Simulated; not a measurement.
**NaH (Fm-3m): phonons and vibrational spectra**

Wanted: vibrations and spectra of NaH (Fm-3m); the cell is already relaxed. After the zone centre comes a 4×4×4 q mesh on a 8×8×8 k mesh.

Main program and level: unnamed code; DFT PBE, scalar-relativistic, plane waves, PAW; PAW set soft_1.

### 1. The structure

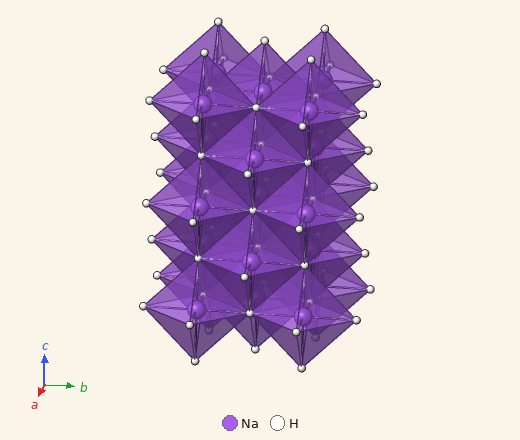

Start, viewed slightly off an axis; sodium purple, hydrogen white. 1×1×2 cells are drawn. This picture shows the conventional cell, with its axes. Some periodic images of atoms are drawn too.

### 2. Modes at Γ

The cell comes from relaxations at this level that are not shown. The zone centre comes first: it holds the modes that light can see, as far as symmetry allows. The response to a homogeneous field gives the Born charges and the dielectric tensor.

File input.yaml:

```yaml
crystal:
  lattice:
    - [0.0, 2.4160895472, 2.4160895472]
    - [2.4160895472, 0.0, 2.4160895472]
    - [2.4160895472, 2.4160895472, 0.0]
  atoms:
    - { symbol: Na, position: [0.0, 0.0, 0.0] }
    - { symbol: H, position: [0.5, 0.5, 0.5] }
kpoints:
  mp_grid: { grid: [8, 8, 8] }
hamiltonian:
  xc: pbe
  pseudopotentials: { kind: paw, paw: { folder: soft_1 } }
scf:
  occupations: { method: fixed }
output:
  eigenvalues: true
phonons:
  method: dfpt
  dielectric: true
  rigid_motions: translations
```

On the command line:

```
> dft run input.yaml --threads 4 --pin off --max-ram 10240MiB --backend cpu --events-out ev --progress --plain --runs-dir out
```

Numbers of over 12 decimals in the logs are rounded to 6 here.

The log of the run:

```text
Engine: dft, aarch64-unknown-linux-gnu
Pseudopotentials: kind: paw
Pseudopotential: Na, paw, valence charge 9, recommended cutoff 420 eV (normal), soft_1/Na.paw
Pseudopotential: H, paw, valence charge 1, recommended cutoff 420 eV (normal), soft_1/H.paw
Functional definition: PBE
  parameter kappa = 0.804
  parameter beta = 0.066725
  exchange = pbe_x(kappa = kappa, mu = beta*pi^2/3)
  correlation = pbe_c(beta = beta)
Crystal: 2 atoms, lattice volume = 28.208 Å³
Basis set: ecut = 420 eV, 537 PW (Γ), exchange–correlation on 48×48×48 points (8 copies of the dense FFT grid, shifted against one another)
Bands: 9, of which v1, the nominal top of the filled ones, is band 5 counted from 1 (4 counted from 0)
Symmetry: 48 space group operations
k-points: 59 of 512 (irreducible under 8 space group operations, time reversal used)
Non-local potential: Na, projectors of the file, l = 0: 3, l = 1: 2, l = 2: 1
Non-local potential: H, projectors of the file, l = 0: 2, l = 1: 1
PAW form: soft (Blöchl's): semilocal exchange-correlation on the pseudo side does not see the compensation charge
PAW one-centre angular grid: Na, 110 points (default); XC on 64 Gauss nodes
PAW one-centre angular grid: H, 110 points (default); XC on 64 Gauss nodes
Initial density: superposition of atomic densities (chi_scale 0.1, normalization cell, long waves kept (reshape's long-wave potential 0.00 eV rms))
Initial wavefunctions: pseudopotential atomic-orbital guess
Functional: x = pbe(κ = 0.804, μ = 0.219515), c = pbe(β = 0.066725)
SCF iter   1: F=—  HF=-1502.970092 eV  |F-HF|=—  |Δ(HF+E_count)|=         —  Δρ=5.24e-2  dr2=8.90e-1  ethr=3.10e-3  ⟨swp⟩=4.3  Hψ=3041  notcnv=0  defer=88
preconditioner: auto → none  [insulator: Δε(μ)=4.719 eV  Ē_g=11.771 eV  n_scr=8 (ndim 8)  ℏωp=9.9 eV  f_vac=0.000  ε∞_Penn≈1.7]
SCF iter   2: F=—  HF=-1502.687796 eV  |F-HF|=—  |Δ(HF+E_count)|=   2.82e-1  Δρ=1.19e-2  dr2=5.53e-2  ethr=3.10e-3  ⟨swp⟩=2.0  Hψ=1159  notcnv=0  defer=100
SCF iter   3: F=—  HF=-1502.680029 eV  |F-HF|=—  |Δ(HF+E_count)|=   7.77e-3  Δρ=2.77e-3  dr2=1.04e-3  ethr=5.53e-4  ⟨swp⟩=2.0  Hψ=713  notcnv=0  defer=112
SCF iter   4: F=—  HF=-1502.681470 eV  |F-HF|=—  |Δ(HF+E_count)|=   1.44e-3  Δρ=7.32e-4  dr2=7.40e-5  ethr=1.04e-5  ⟨swp⟩=2.8  Hψ=773  notcnv=0  defer=116
SCF iter   5: F=—  HF=-1502.681582 eV  |F-HF|=—  |Δ(HF+E_count)|=   1.11e-4  Δρ=3.20e-5  dr2=2.55e-7  ethr=7.40e-7  ⟨swp⟩=3.0  Hψ=946  notcnv=0  defer=116
SCF iter   6: F=—  HF=-1502.681582 eV  |F-HF|=—  |Δ(HF+E_count)|=   2.04e-7  Δρ=4.90e-6  dr2=2.32e-9  ethr=2.55e-9  ⟨swp⟩=3.0  Hψ=818  notcnv=0  defer=23
SCF iter   7: F=-1502.681582 eV  HF=-1502.681582 eV  |F-HF|=3.64e-11  |Δ(HF+E_count)|=   3.14e-9  Δρ=3.53e-7  dr2=2.06e-11  ethr=1.00e-12  ⟨swp⟩=8.9  Hψ=3062  notcnv=0
SCF 1 converged in 7 iterations: F = -1502.681582 eV  dr2 = 2.06e-11
  greatest PAW one-centre occupation: 0.999 electrons in one spin orbital (limit 2), on the Na atom at site 0 (counted from 0), in its partial waves of l = 0
DFPT response loops at Γ: preconditioner auto → none (the input reference at scf.mixing.eps_inf says where Resta's filter doesn't serve); β = 0.50; Broyden in place of MSR1
SCF converged after 7 iterations
Free energy (F): -1502.681582 eV
Harris-Foulkes:  -1502.681582 eV  (|F-HF|=3.64e-11)
Internal energy: -1502.681582 eV  (E = F + TS)
E sigma→0 (E₀):  -1502.681582 eV
Fermi energy:    0.743644 eV
--- Per-component energies (eV) ---
  E_band       = -228.097145
  E_kinetic    = 126.491018
  E_local      = -1482.630231  (includes V_loc(G=0)·N_el)
  E_nonlocal   = 278.900849
  E_hartree    = 503.840050
  E_xc         = -46.087055
  E_vxc        = -59.290361  (∫ρ·V_xc dr)
  E_paw        = -293.800548  (= ΣΔE_a)
  E_vpaw       = -99.247778  (= ΣTr[D̂ρ^β])
  E_aug_tail   = -0.000740  (compensation charges beyond the density's cutoff)
  E_ewald      = -589.394924
  E_smearing   = -0.000000  (= −TS)
  E_closure    = -0.000000  (closes the sum)
  Σ components = -1502.681582   (vs F -1502.681582, Δ=0.00e0)
--- Band table (eV; the first three rows and the last of 59) ---
  k-point 0: bands = ["-49.4839", "-21.3631", "-21.3631", "-21.3631", "-2.8669", "11.1676", "16.3387", "16.3387", "16.3387"]
  k-point 1: bands = ["-49.4830", "-21.3770", "-21.3648", "-21.3648", "-2.5997", "10.2855", "13.7316", "15.5278", "15.5278"]
  k-point 2: bands = ["-49.4806", "-21.4102", "-21.3688", "-21.3688", "-1.8404", "7.9701", "12.2671", "14.7422", "14.7422"]
  k-point 58: bands = ["-49.4751", "-21.4206", "-21.4206", "-21.3969", "0.7436", "6.7708", "6.7708", "9.1186", "17.1096"]
--- Phonons (Γ-DFPT): 2 representative perturbations + reference, on 59 of 512 k-points (Σ response iterations 7) ---
  k mesh reduced under 8 symmetry operations, with k and −k counted as one. Each operation leaves every solved perturbation unchanged. A smaller set is not considered because the run solves the response to a homogeneous field
  ASR residual: 2.342e-4 → 0.000e0 eV/Å²; symmetrization residual: 1.753e-7 eV/Å²
  ASR residual per site (eV/Å²): 4.39e-5 2.34e-4
  Γ frequencies (cm⁻¹): 0.00 0.00 0.00 493.85 493.85 493.85
  ε∞ (high-frequency dielectric tensor):
        3.117103    -0.000000     0.000000
        0.000000     3.117103     0.000000
       -0.000000    -0.000000     3.117103
  ε⁰ (static dielectric tensor: ions relaxed, cell fixed):
       10.120553    -0.000000     0.000000
       -0.000000    10.120553    -0.000000
       -0.000000    -0.000000    10.120553
  ε⁰ − ε∞ (ionic part):
        7.003451    -0.000000     0.000000
       -0.000000     7.003451    -0.000000
        0.000000    -0.000000     7.003451
  softest optical mode at Γ: 493.85 cm⁻¹; the repairs (sum rule, projections) moved no ω² at Γ by more than (7.97 cm⁻¹)²
  Born effective charges Z* (e; rows j = field, columns β = displacement):
    site 0:
         0.97239   -0.00000    0.00000
         0.00000    0.97239    0.00000
         0.00000    0.00000    0.97239
    site 1:
        -0.97239    0.00000    0.00000
        -0.00000   -0.97239   -0.00000
         0.00000   -0.00000   -0.97239
  Z* charge neutrality: 1.157e-6 e pre-enforcement
  k-mesh period / interband length: 27.3 Å / 1.34 Å = 20.38 at k = (0.0000, 0.0000, -0.5000), direct gap 4.622 eV — 14 or more, which is no proof of convergence
  optical modes at Γ without the LO–TO term, one row a degenerate level:
      ω (cm⁻¹)  modes    IR ((D/Å)²/amu)
        493.85      3            67.7700
  optical modes at Γ + LO–TO along q̂ = [1.0000, 0.0000, 0.0000]:
      ω (cm⁻¹)  modes    IR ((D/Å)²/amu)
        493.85      2            45.1800
        889.86      1            22.5900
  optical modes at Γ + LO–TO along q̂ = [0.0000, 1.0000, 0.0000]:
      ω (cm⁻¹)  modes    IR ((D/Å)²/amu)
        493.85      2            45.1800
        889.86      1            22.5900
  optical modes at Γ + LO–TO along q̂ = [0.0000, 0.0000, 1.0000]:
      ω (cm⁻¹)  modes    IR ((D/Å)²/amu)
        493.85      2            45.1800
        889.86      1            22.5900
```

Run time: 1.7 s. Hardware: 4 threads of Arm Neoverse V1, shared host; peak memory 0.39 GiB; 5.9 s of CPU time.

Numbers from this step:

```yaml
gap_on_the_k_mesh: 3.763 eV
volume_per_atom: 14.10 Å³
sum_rule_residual_before_enforcement: 2.34e-4 eV/Å²
miss_of_the_charge_sum_rule: 1.16e-6 e
point_group: m-3m
highest_optical_mode_at_the_zone_centre_no_lo_to_term: 493.9 cm⁻¹
lowest_optical_zone_centre_mode: 493.9 cm⁻¹
mean_high_frequency_dielectric_constant: 3.117
largest_born_charge_third_of_the_trace: 0.9724 e
mean_static_dielectric_constant: 10.12
top_of_the_zone_centre_spectrum_with_the_field: 889.9 cm⁻¹
```

Without the LO-TO term. Patterns of degenerate modes are one choice out of their space. The modes at Γ (shares of kinetic energy by element, %):

| mode | frequency (cm⁻¹) | symmetry | Na % | H % |
| --- | --- | --- | --- | --- |
| 1 | 0.0 | acoustic | 96 | 4 |
| 2 | 0.0 | acoustic | 96 | 4 |
| 3 | 0.0 | acoustic | 96 | 4 |
| 4 | 493.9 | T1u | 4 | 96 |
| 5 | 493.9 | T1u | 4 | 96 |
| 6 | 493.9 | T1u | 4 | 96 |

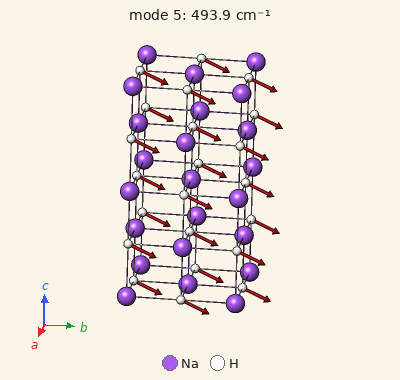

Displacement patterns of mode 5 at Γ; arrows are exaggerated. 1×1×2 conventional cells are drawn. Some periodic images of atoms are drawn too.

Optical modes at the zone centre, without and with the macroscopic field of the longitudinal modes; each column is sorted by frequency, so a row need not hold one and the same mode. Modes with and without the field, by row:

| rank among optical modes | no field (cm⁻¹) | q along (1, 0, 0) (cm⁻¹) |
| --- | --- | --- |
| 1 | 493.9 | 493.9 |
| 2 | 493.9 | 493.9 |
| 3 | 493.9 | 889.9 |

Born charge (rows field, columns displacement) (e), principal values of the symmetric part by kind of site:

| atom | atoms with these values | low | middle | high | mean |
| --- | --- | --- | --- | --- | --- |
| Na1 | 1 | 0.9724 | 0.9724 | 0.9724 | 0.9724 |
| H2 | 1 | -0.9724 | -0.9724 | -0.9724 | -0.9724 |

In full for H2:

```
-0.9724  0.0000  0.0000
 0.0000 -0.9724  0.0000
 0.0000  0.0000 -0.9724
```

High-frequency dielectric tensor:

```
3.12 0.00 0.00
0.00 3.12 0.00
0.00 0.00 3.12
```

Static dielectric tensor (ions relaxed, fixed cell):

```
10.12  0.00  0.00
 0.00 10.12  0.00
 0.00  0.00 10.12
```

Transverse modes. Infrared lines, with heights relative to the strongest:

| position (cm⁻¹) | label | relative intensity |
| --- | --- | --- |
| 494 | T1u | 100 |

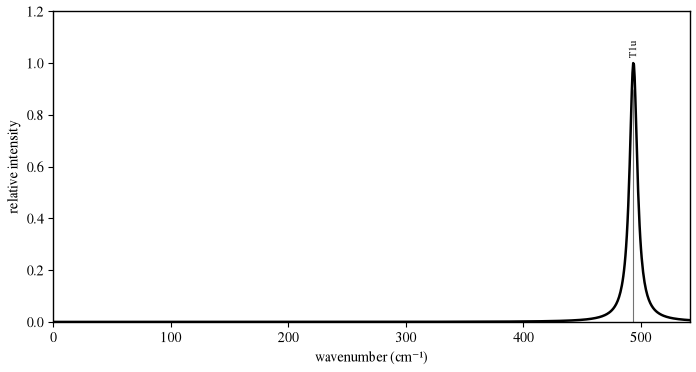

The infrared spectrum, broadened with Lorentzians of width 8 cm⁻¹; bars mark the lines.

Before it was imposed, the acoustic sum rule was missed by 2.3e-4 eV/Å² and the charge sum rule by 1.2e-6 e. Small misses are needed for a sound result but don't prove that mesh and cutoff are converged. The lowest optical mode is real, 494 cm⁻¹.

(Part 1 of 2 ends here.)

[Logs are printed without paths, hosts, clocks, repeated set-up lines and the standing remarks that a program may print on its own settings, such as how far it seeks lower states.]

[Hosts, paths, dates, database ids (printed as entryN), source tags and the programs' standing remarks are cut or masked in the printed files.]
